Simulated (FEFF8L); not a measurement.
# Fine structure above the Mo K edge of MoTe₂

MoTe₂, monoclinic, space group P2₁/m (No. 11), with a = 6.362 Å, b = 3.480 Å, c = 36.176 Å and β = 90.1°. The EXAFS of the Mo atoms was computed with FEFF from the structure: scattering paths within 5.6 Å, amplitude factor 1. Left: the oscillations, weighted by k². Right: the size of their Fourier transform over k from 3 to 14.5 1/Å. Ticks at the foot mark the neighbours' distances.

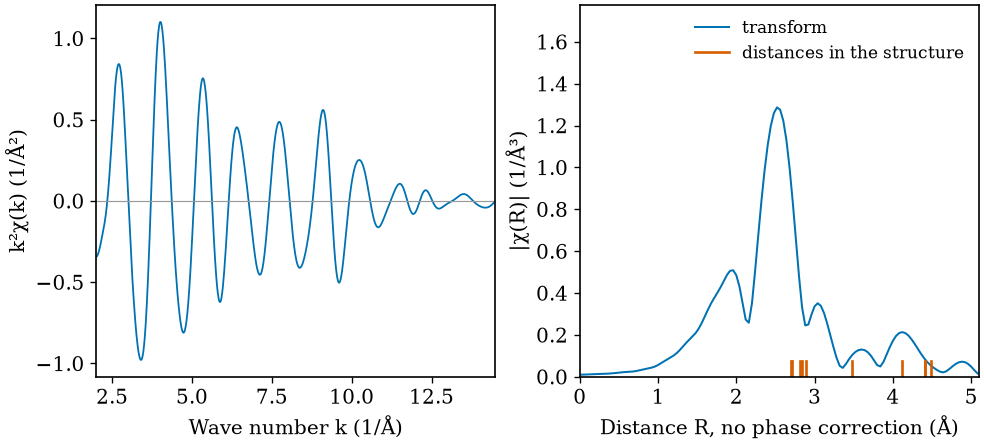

The nearest neighbours are three Te at 2.69 to 2.71 Å, three Te at 2.82 to 2.84 Å, two Mo at 2.90 Å and two Mo at 3.48 Å. The transform's peaks needn't stand at these distances: no phase correction is made, shells interfere, scattering over several neighbours adds peaks of its own, and a heavy neighbour alone can give two peaks. The highest peak lies at 2.53 Å. The damping is that of 10 K in a Debye model with an assumed Debye temperature of 70 K. One Debye temperature serves for all pairs, so stiff bonds are damped too much and soft ones too little. The cell is a computed one, so distances may differ a little from measured ones.

Measured cost of this study's runs, whether or not they are used above (FEFF8L, Te2Mo, core hole full), all on 1 thread of Arm Neoverse N1, shared host:

| run | wall time |
| --- | --- |
| EXAFS paths | 1.4 s |
| EXAFS from stored paths | 0.16 s |

Each time is that of one step. Some steps read the files of earlier runs, which need not all be listed here.
